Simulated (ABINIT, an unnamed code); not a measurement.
# MgF2 (Sellaite): bands and cutoff in G0W0 with ABINIT

Aim: raise bands and screening cutoff together for MgF2 (Sellaite) and follow gap and time.

Calculated with ABINIT 10.8.3; PBEsol and many-body steps on it, plane waves.

## 1. The structure

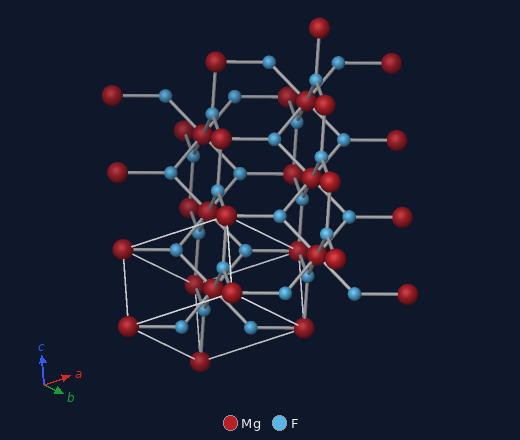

The cell as given, from a free direction (magnesium red, fluorine blue). 2×1×3 cells are drawn. Some periodic images of atoms are drawn too.

The cell and positions come from the Crystallography Open Database and are kept as given unless a step says otherwise.

## 2. Empty states on the mesh, 2×2×4 mesh, 138 bands

This step: ABINIT 10.8.3; DFT, PBEsol, plane waves, norm-conserving pseudopotentials.

The sums over transitions need many empty states on a uniform mesh; this step solves for them.

Contents of run.abi:

```
acell 3*1.0 Angstrom
rprim 
  4.625000000000 0.000000000000 0.000000000000
  0.000000000000 4.625000000000 0.000000000000
  0.000000000000 0.000000000000 3.052000000000
ntypat 2
znucl 12 9
natom 6
typat 1 1 2 2 2 2
xred 
  0.000000000000 0.000000000000 0.000000000000
  0.500000000000 0.500000000000 0.500000000000
  0.303000000000 0.303000000000 0.000000000000
  0.197000000000 0.803000000000 0.500000000000
  0.697000000000 0.697000000000 0.000000000000
  0.803000000000 0.197000000000 0.500000000000
pp_dirpath "pseudos"
pseudos "Mg.upf, F.upf"
ecut 38
ngkpt 2 2 4
nshiftk 1
shiftk 0 0 0
kptopt 1
chksymbreak 0
irdden 1
istwfk *1
nband 138
prtvol 0
optdriver 6
gwr_task "HDIAGO"
paral_kgb 0
occopt 1
indata_prefix "in"
outdata_prefix "out"
tmpdata_prefix "tmp"
```

Command:

```bash
$ OMP_NUM_THREADS=1 mpirun -n 4 abinit run.abi > log
```

The log of the run:

```text
.Version 10.8.3 of ABINIT. v10.8.2 released Aug 2026.

 Symmetries : space group P4_2/m n m (#136); Bravais tP (primitive tetrag.)
[... echo of the input left out ...]
== DATASET  1 ==================================================================
-   mpi_nproc: 4, omp_nthreads: 1 (-1 if OMP is not activated)

--- !DatasetInfo
iteration_state: {dtset: 1, }
dimensions: {natom: 6, nkpt: 9, mband: 138, nsppol: 1, nspinor: 1, nspden: 1, mpw: 4960, }
cutoff_energies: {ecut:  38.0, pawecutdg:  -1.0, }
[...]
Direct band gap semiconductor
 Fundamental gap:     6.970 (eV)
   VBM:    -0.021 (eV) at k: [ 0.0000E+00,  0.0000E+00,  0.0000E+00]
   CBM:     6.950 (eV) at k: [ 0.0000E+00,  0.0000E+00,  0.0000E+00]
 Direct gap:         6.970 (eV) at k: [ 0.0000E+00,  0.0000E+00,  0.0000E+00]

== END DATASET(S) ==============================================================
================================================================================

 -outvars: echo values of variables after computation  --------
           etotal      0.0000000000E+00
            nband         138
             nkpt           9
          spgroup         136
 [... the other variables as echoed above ...]

 Calculation completed.
```

Run time: 5.8 min. Hardware: 4 MPI ranks of Arm Neoverse N1, shared host; peak memory 5.4 GiB; 23 min of CPU time.

This step gave:

```yaml
gap: 6.970 eV
k_of_the_valence_top: 0, 0, 0
k_of_the_conduction_bottom: 0, 0, 0
least_direct_gap: 6.970 eV
k_points_computed: 9
lowest_point_of_the_top_converged_band_above_the_valence_top: 76.0978 eV
```

On this mesh the gap is 6.970 eV.

The density comes from a self-consistent run that is not shown.

## 3. Screening, 2×2×4 mesh, 37 bands, screening to 62.6 eV

The RPA dielectric matrix is built and inverted for each q.

This step: RPA screening on PBEsol, plane waves, norm-conserving pseudopotentials.

Changes to run.abi since step 2:

```diff
@@ -24,10 +24,11 @@
 chksymbreak 0
-irdden 1
 istwfk *1
-nband 138
-prtvol 0
-optdriver 6
-gwr_task "HDIAGO"
-paral_kgb 0
 occopt 1
+irdwfk 1
+optdriver 3
+nband 37
+ecuteps 2.3
+inclvkb 2
+awtr 1
+symchi 1
 indata_prefix "in"
```

The log of the run:

```text
.Version 10.8.3 of ABINIT. v10.8.2 released Aug 2026.

 Symmetries : space group P4_2/m n m (#136); Bravais tP (primitive tetrag.)
[... echo of the input left out ...]
== DATASET  1 ==================================================================
-   mpi_nproc: 4, omp_nthreads: 1 (-1 if OMP is not activated)

--- !DatasetInfo
iteration_state: {dtset: 1, }
dimensions: {natom: 6, nkpt: 9, mband: 37, nsppol: 1, nspinor: 1, nspden: 1, mpw: 4960, }
cutoff_energies: {ecut:  38.0, pawecutdg:  -1.0, }
electrons: {nelect:   4.80000000E+01, charge:   0.00000000E+00, occopt:   1.00000000E+00, tsmear:   1.00000000E-02, }

 SCREENING: Calculation of the susceptibility and dielectric matrices

 Based on a program developped by R.W. Godby, V. Olevano, G. Onida, and L. Reining.
 Incorporated in ABINIT by V. Olevano, G.-M. Rignanese, and M. Torrent.
.Using double precision arithmetic ; gwpc =  8

[... cell and pseudopotentials left out ...]
--------------------------------------------------------------------------------

 ==== K-mesh for the wavefunctions ====
 Number of points in the irreducible wedge :     9
[... list of points left out ...]
 Together with 16 symmetry operations and time-reversal symmetry
 yields    16 points in the full Brillouin Zone.

 ==== Q-mesh for the screening function ====
 Number of points in the irreducible wedge :     9
[... list of points left out ...]
 Together with 16 symmetry operations and time-reversal symmetry
 yields    16 points in the full Brillouin Zone.

 setmesh: FFT mesh size selected  =    30x   30x   20
          total number of points  =        18000

 vcoul_init : cutoff-mode = AUXILIARY_FUNCTION
 q-points for optical limit:   1
     1)      0.000010    0.000020    0.000030

- screening: taking advantage of time-reversal symmetry
- Maximum band index for partially occupied states nbvw = 24
- Remaining bands to be divided among processors   nbcw = 13
- Number of bands treated by each node ~3

 Number of electrons calculated from density =   48.0000; Expected =   48.0000
 average of density, n =  0.108952
 r_s =    1.2988
 omega_plasma =   31.8401 [eV]

 calculating chi0 at frequencies [eV] :
  1    0.000000E+00    0.000000E+00
  2    0.000000E+00    3.184006E+01

--------------------------------------------------------------------------------
  q-point number  1        q = ( 0.000000, 0.000000, 0.000000) [r.l.u.]
--------------------------------------------------------------------------------
[... chi0 elements left out ...]
 For q-point:  0.000010 0.000020 0.000030
  dielectric constant =   1.8159
  dielectric constant without local fields =   1.8391

  Average fulfillment of the sum rule on Im[epsilon] for q-point    1 :     10.38  [%]
[... wings left out ...]
  q-point number  2        q = ( 0.500000, 0.000000, 0.000000) [r.l.u.]
--------------------------------------------------------------------------------
[... chi0 elements left out ...]
  Average fulfillment of the sum rule on Im[epsilon] for q-point    2 :     15.62  [%]

 [... 7 further q-points ...]
```

Elapsed: 10 s, on 4 MPI ranks; peak memory 0.79 GiB; 41 s of CPU time.

Numbers from this step:

```yaml
eps_infinity_with_local_fields_on_this_mesh_along_the_program_s_q_direction: 1.816
the_same_without_local_fields: 1.839
plasma_frequency: 31.84 eV
plane_waves_in_the_screening_matrix: 67
```

Local fields lower ε∞ by 1 %. On a Γ-centred mesh this coarse the value itself is usually too large, while a short band sum pulls it down.

## 4. 37 bands, 62.6 eV

The self-energy is evaluated for the states that the input lists, and the levels follow from it, in one-shot runs by the linearised quasiparticle equation.

This step: G0W0 on PBEsol, plane waves, norm-conserving pseudopotentials.

Changes to run.abi since step 3:

```diff
@@ -27,8 +27,15 @@
 irdwfk 1
-optdriver 3
+optdriver 4
 nband 37
+gwcalctyp 0
+ecutsigx 38
+symsigma 1
+nkptgw 1
+kptgw 
+  0.0000000000 0.0000000000 0.0000000000
+bdgw 
+  22 27
 ecuteps 2.3
-inclvkb 2
-awtr 1
-symchi 1
+irdscr 1
+ppmodel 1
 indata_prefix "in"
```

The log of the run:

```text
.Version 10.8.3 of ABINIT. v10.8.2 released Aug 2026.

 Symmetries : space group P4_2/m n m (#136); Bravais tP (primitive tetrag.)
[... echo of the input left out ...]
== DATASET  1 ==================================================================
-   mpi_nproc: 4, omp_nthreads: 1 (-1 if OMP is not activated)

--- !DatasetInfo
iteration_state: {dtset: 1, }
dimensions: {natom: 6, nkpt: 9, mband: 37, nsppol: 1, nspinor: 1, nspden: 1, mpw: 4960, }
cutoff_energies: {ecut:  38.0, pawecutdg:  -1.0, }
electrons: {nelect:   4.80000000E+01, charge:   0.00000000E+00, occopt:   1.00000000E+00, tsmear:   1.00000000E-02, }

 SIGMA: Calculation of the GW corrections

 Based on a program developped by R.W. Godby, V. Olevano, G. Onida, and L. Reining.
 Incorporated in ABINIT by V. Olevano, G.-M. Rignanese, and M. Torrent.
.Using double precision arithmetic ; gwpc =  8

[... cell and pseudopotentials left out ...]
--------------------------------------------------------------------------------

 ==== K-mesh for the wavefunctions ====
 Number of points in the irreducible wedge :     9
[... list of points left out ...]
 Together with 16 symmetry operations and time-reversal symmetry
 yields    16 points in the full Brillouin Zone.

 ==== Q-mesh for screening function ====
 Number of points in the irreducible wedge :     9
[... list of points left out ...]
 Together with 16 symmetry operations and time-reversal symmetry
 yields    16 points in the full Brillouin Zone.

 vcoul_init : cutoff-mode = AUXILIARY_FUNCTION
 q-points for optical limit:   1
     1)      0.000010    0.000020    0.000030
 setmesh: FFT mesh size selected  =    50x   50x   36
          total number of points  =        90000

 Number of electrons calculated from density =   48.0000; Expected =   48.0000
 average of density, n =  0.108952
 r_s =    1.2988
 omega_plasma =   31.8401 [eV]

 === KS Band Gaps ===
  >>>> For spin  1
   Minimum direct gap =   6.9702 [eV], located at k-point      :   0.0000  0.0000  0.0000
   Fundamental gap    =   6.9702 [eV], Top of valence bands at :   0.0000  0.0000  0.0000
                                       Bottom of conduction at :   0.0000  0.0000  0.0000
 SIGMA fundamental parameters:
 PLASMON POLE MODEL  1
 number of plane-waves for SigmaX                 4905
 number of plane-waves for SigmaC and W             67
 number of plane-waves for wavefunctions          4905
 number of bands                                    37
 number of independent spin polarizations            1
 number of spinorial components                      1
 number of k-points in IBZ                           9
 number of q-points in IBZ                           9
 number of symmetry operations                      16
 number of k-points in BZ                           16
 number of q-points in BZ                           16
 number of frequencies for dSigma/dE                 9
 frequency step for dSigma/dE [eV]                0.25
 number of omega for Sigma on real axis              0
 max omega for Sigma on real axis  [eV]           0.00
 zcut for avoiding poles [eV]                     0.10

 EPSILON^-1 parameters (SCR file):
 dimension of the eps^-1 matrix on file             67
 dimension of the eps^-1 matrix used                67
 number of plane-waves for wavefunctions          4905
 number of bands                                    37
 number of q-points in IBZ                           9
 number of frequencies                               2
 number of real frequencies                          1
 number of imag frequencies                          1

 matrix elements of self-energy operator (all in [eV])

 Perturbative Calculation

--- !SelfEnergy_ee
iteration_state: {dtset: 1, }
kpoint     : [   0.000,    0.000,    0.000, ]
spin       : 1
KS_gap     :    6.970
QP_gap     :   12.551
Delta_QP_KS:    5.580
data: !SigmaeeData |
     Band     E0 <VxcDFT>   SigX SigC(E0)      Z dSigC/dE  Sig(E)    E-E0       E
       22  -0.351 -22.895 -30.677   4.204   0.836  -0.197 -25.885  -2.990  -3.341
       23  -0.351 -22.895 -30.677   4.204   0.836  -0.197 -25.885  -2.990  -3.341
       24  -0.021 -22.939 -30.833   4.256   0.834  -0.198 -25.974  -3.035  -3.056
       25   6.950 -11.307  -6.574  -1.924   0.906  -0.103  -8.761   2.545   9.495
       26  12.066 -10.490  -5.054  -1.979   0.905  -0.105  -7.361   3.130  15.195
       27  12.066 -10.490  -5.054  -1.979   0.905  -0.105  -7.361   3.130  15.195

== END DATASET(S) ==============================================================
================================================================================

 -outvars: echo values of variables after computation  --------
           etotal      0.0000000000E+00
            nband          37
             nkpt           9
          spgroup         136
 [... the other variables as echoed above ...]

 Calculation completed.
```

The job ended after 4.1 s (4 MPI ranks; peak memory 0.73 GiB).

This step gave:

```yaml
g0w0_gap_on_the_points_computed: 12.55 eV
starting_gap_on_the_mesh: 6.970 eV
k_of_the_valence_top: 0, 0, 0
k_of_the_conduction_bottom: 0, 0, 0
z_at_the_valence_top: 0.834
z_at_the_conduction_bottom: 0.906
least_direct_g0w0_gap_on_the_computed_points: 12.55 eV
```

The gap on the mesh goes from 6.97 eV to 12.55 eV, a correction of +5.58 eV.

## 5. Screening, 2×2×4 mesh, 67 bands, screening to 114.3 eV

This step: RPA screening on PBEsol, plane waves, norm-conserving pseudopotentials.

Changes to run.abi since step 4:

```diff
@@ -27,15 +27,8 @@
 irdwfk 1
-optdriver 4
-nband 37
-gwcalctyp 0
-ecutsigx 38
-symsigma 1
-nkptgw 1
-kptgw 
-  0.0000000000 0.0000000000 0.0000000000
-bdgw 
-  22 27
-ecuteps 2.3
-irdscr 1
-ppmodel 1
+optdriver 3
+nband 67
+ecuteps 4.2
+inclvkb 2
+awtr 1
+symchi 1
 indata_prefix "in"
```

The log of the run:

```text
.Version 10.8.3 of ABINIT. v10.8.2 released Aug 2026.

 Symmetries : space group P4_2/m n m (#136); Bravais tP (primitive tetrag.)
[... echo of the input left out ...]
== DATASET  1 ==================================================================
-   mpi_nproc: 4, omp_nthreads: 1 (-1 if OMP is not activated)

--- !DatasetInfo
iteration_state: {dtset: 1, }
dimensions: {natom: 6, nkpt: 9, mband: 67, nsppol: 1, nspinor: 1, nspden: 1, mpw: 4960, }
cutoff_energies: {ecut:  38.0, pawecutdg:  -1.0, }
electrons: {nelect:   4.80000000E+01, charge:   0.00000000E+00, occopt:   1.00000000E+00, tsmear:   1.00000000E-02, }

 SCREENING: Calculation of the susceptibility and dielectric matrices

 Based on a program developped by R.W. Godby, V. Olevano, G. Onida, and L. Reining.
 Incorporated in ABINIT by V. Olevano, G.-M. Rignanese, and M. Torrent.
.Using double precision arithmetic ; gwpc =  8

[... cell and pseudopotentials left out ...]
--------------------------------------------------------------------------------

 ==== K-mesh for the wavefunctions ====
 Number of points in the irreducible wedge :     9
[... list of points left out ...]
 Together with 16 symmetry operations and time-reversal symmetry
 yields    16 points in the full Brillouin Zone.

 ==== Q-mesh for the screening function ====
 Number of points in the irreducible wedge :     9
[... list of points left out ...]
 Together with 16 symmetry operations and time-reversal symmetry
 yields    16 points in the full Brillouin Zone.

 setmesh: FFT mesh size selected  =    36x   36x   24
          total number of points  =        31104

 vcoul_init : cutoff-mode = AUXILIARY_FUNCTION
 q-points for optical limit:   1
     1)      0.000010    0.000020    0.000030

- screening: taking advantage of time-reversal symmetry
- Maximum band index for partially occupied states nbvw = 24
- Remaining bands to be divided among processors   nbcw = 43
- Number of bands treated by each node ~10

 Number of electrons calculated from density =   48.0000; Expected =   48.0000
 average of density, n =  0.108952
 r_s =    1.2988
 omega_plasma =   31.8401 [eV]

 calculating chi0 at frequencies [eV] :
  1    0.000000E+00    0.000000E+00
  2    0.000000E+00    3.184006E+01

--------------------------------------------------------------------------------
  q-point number  1        q = ( 0.000000, 0.000000, 0.000000) [r.l.u.]
--------------------------------------------------------------------------------
[... chi0 elements left out ...]
 For q-point:  0.000010 0.000020 0.000030
  dielectric constant =   1.9492
  dielectric constant without local fields =   2.0268

  Average fulfillment of the sum rule on Im[epsilon] for q-point    1 :     27.93  [%]
[... wings left out ...]
  q-point number  2        q = ( 0.500000, 0.000000, 0.000000) [r.l.u.]
--------------------------------------------------------------------------------
[... chi0 elements left out ...]
  Average fulfillment of the sum rule on Im[epsilon] for q-point    2 :     35.57  [%]

 [... 7 further q-points ...]
```

It took 37 s on 4 MPI ranks; peak memory 1.1 GiB; 2.4 min of CPU time.

This step gave:

```
ε∞ with local fields, on this mesh, along the program's q direction : 1.949
the same without local fields                                       : 2.027
plasma frequency                                                    : 31.84 eV
plane waves in the screening matrix                                 : 181
```

(Continued in part 2 of 2.)

[Paths, hosts, dates, memory and timing lines, banners, echoed tables and standing remarks are left out of the program output.]

[Logs are printed without paths, hosts, clocks, repeated set-up lines and the standing remarks that a program may print on its own settings, such as how far it seeks lower states.]

[Runs of the session that timed out or met a known fault of the program may be left out.]

[Hosts, paths, dates, database ids (printed as entryN), source tags and the programs' standing remarks are cut or masked in the printed files.]

[G0W0 gaps are taken among the corrected bands and points alone; a level outside them can change the order at an edge.]

[Where the unnamed code stands beside ABINIT at settings called matched, ABINIT's density can come from a denser mesh and the files from another edition; pairs whose starting gaps differed by over 0.03 eV were left out, so agreement reads better than it is.]
